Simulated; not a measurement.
# AgBr: vibrational heat capacity

AgBr in the cubic space group Fm3̄m; a = 5.841 Å. The phonons behind the curve were computed with PBE by density-functional perturbation theory on 4 × 4 × 4 wavevectors (a plane-wave cutoff of 420 eV and 8 × 8 × 8 k-points), at the computed lattice constants.

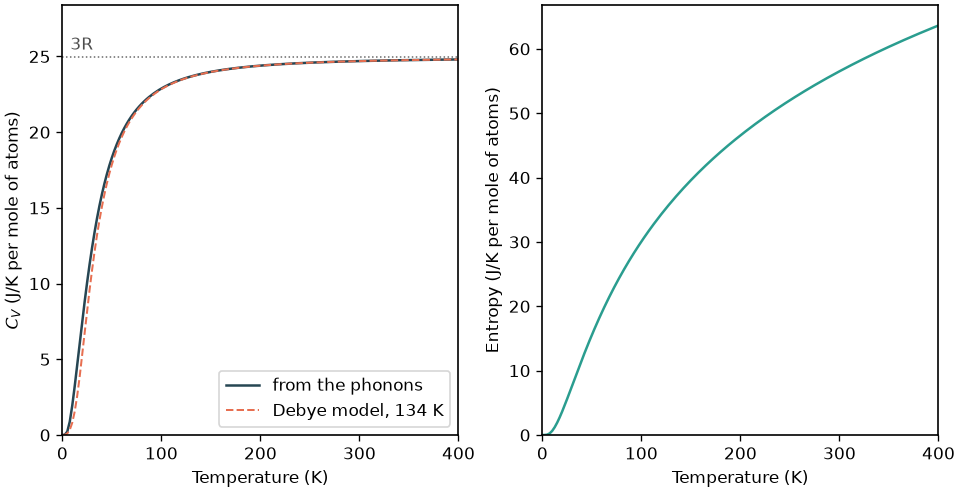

At 300 K the heat capacity is 24.7 J/K per mole of atoms, 99 % of the classical 3R = 24.9. It passes half of the classical value at 30 K. The highest phonon frequency is 119 cm⁻¹, which corresponds to 172 K: far below that temperature the stiffest modes are hardly excited. The dashed line is a Debye model with 134 K, taken from the second moment of the spectrum. It departs most near 18 K, where it is 2.2 J/K lower than the sum over the computed modes. The vibrational entropy at 300 K is 56.5 J/K per mole of atoms. The calculation is harmonic and at constant volume, so a measured heat capacity at constant pressure lies somewhat higher at high temperature.

Cost of the run (DFPT phonons, PBE, AgBr, 2 atoms, k-mesh 8×8×8, cutoff 420 eV, q-mesh 4×4×4): 3.2 min of wall time on 2 threads of Arm Neoverse V2, shared host.
